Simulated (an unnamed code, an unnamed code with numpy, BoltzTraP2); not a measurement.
## NaYS2: hole mobility, acoustic against temperature, fitted and tested on a withheld row

System: NaYS2, 1 Na, 1 Y and 2 S in the cell, space group R-3m. Cell as run: a = 7.006, b = 7.006, c = 7.006 Å, angles 32.8, 32.8, 32.8°, 4 atoms. From the study “NaYS2: polar coupling, polarons and model mobilities”.

Method: DFT LDA, scalar-relativistic, plane waves, PAW (unnamed code). Settings shared by all rows: cutoff 420 eV. The relaxation-time mobilities include in-scattering, computed again from the inputs after a first pass without it. The continuum model cannot tell whether a carrier traps itself on a few atoms, as holes do in many halides and oxides. Two models stand side by side: the polaron model dresses the carrier and counts polar modes alone, while the relaxation-time model keeps the bare mass and adds acoustic and impurity scattering, so their mobilities need not agree. Hellwarth's formula also reads low where kT is well under the phonon energy, by about 3kT/2ħω. These are closed-form models on parabolic, isotropic bands, good for trends.

Models at n = N_ionised = 1e16 cm^-3; no intervalley or optical deformation scattering.

The table, with one value held back:

```
temperature (K)  hole mobility, acoustic (cm²/Vs)
            100                              2920
            150                              1590
            200                                 ?
            300                               562
            400                               365
            500                               261
            700                               158
```

Choose a law, fit it, and give the withheld hole mobility, acoustic (temperature = 200 K).

**Law.** Phonon-limited mobilities often follow a power of the temperature over a limited range, a straight line of ln μ against ln T. Only rows from 200 K up are used. In symbols, ln μ = c0 + c1 ln T, with hole mobility, acoustic in cm²/Vs.

**Fit.** Least squares on 4 rows: the means are 6.11525 for ln T and 5.71462 for ln μ; the sums about the means are Sxx = 0.384441 and Sxy = -0.575841. So c1 = Sxy/Sxx = -1.4979 and c0 = 5.71462 − c1 × 6.11525 = 14.874.

```
temperature (K)    ln T    ln μ  computed    fit  computed − fit
            300  5.7038  6.3315       562  561.3             0.7
            400  5.9915  5.8999       365  364.8             0.2
            500  6.2146  5.5645       261  261.2            -0.2
            700  6.5511  5.0626       158  157.8             0.2
```

The exponent is c1 = -1.5, so μ goes as T^-1.5 over this range. This recovers the T^(−3/2) law that the deformation-potential formula has built in.

**Prediction.** At temperature = 200 K, ln T = 5.2983, the fit gives ln μ = 6.9377, so the law predicts 1030.4 cm²/Vs. The computed value is 1030 cm²/Vs, within one unit of its last digit of the prediction. The row lies beyond the fitted rows, so this is an extrapolation.

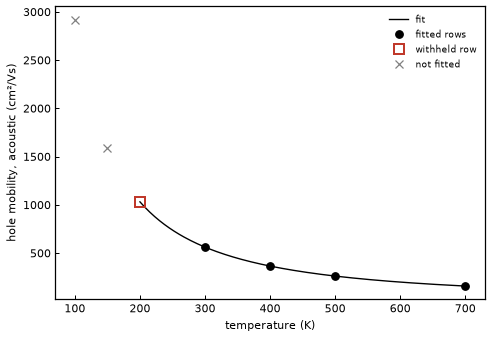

The rows, the fitted law and the withheld row.

Wall times in the study that this comes from, which may hold more runs than are used here (LDA, NaYS2, 4 atoms), all on 2 threads of Arm Neoverse V2, shared host:

| program | run | k-mesh | cutoff | dense mesh | runs | wall time |
| --- | --- | --- | --- | --- | --- | --- |
| unnamed code | SCF | 6×6×6 | 420 eV | – | 3 | 1.6 to 4.9 s each |
| unnamed code | relaxation of atoms | 9×9×9 | 420 eV | – | 1 | 17 s |
| unnamed code | SCF, dense-mesh levels and bands, from a saved state | 9×9×9 | 420 eV | 15×15×15 | 1 | 18 s |
| unnamed code | SCF and states at listed k-points, from a saved state | 9×9×9 | 420 eV | – | 3 | 5 to 8.3 s each |
| BoltzTraP2 | BoltzTraP2 interpolation and integration | – | – | 15×15×15 | 1 | 4 s |
| unnamed code | relaxation of atoms and states at listed k-points | 6×6×6 | 420 eV | – | 6 | 7.2 to 14 s each |
| unnamed code | DFPT phonons | 9×9×9 | 420 eV | – | 1 | 5.1 min |

[Launcher and loader lines and one remark on files are left out of these logs.]

[Logs are printed without paths, hosts, clocks, repeated set-up lines and the standing remarks that a program may print on its own settings, such as how far it seeks lower states.]

[Hosts, paths, dates, database ids (printed as entryN), source tags and the programs' standing remarks are cut or masked in the printed files.]
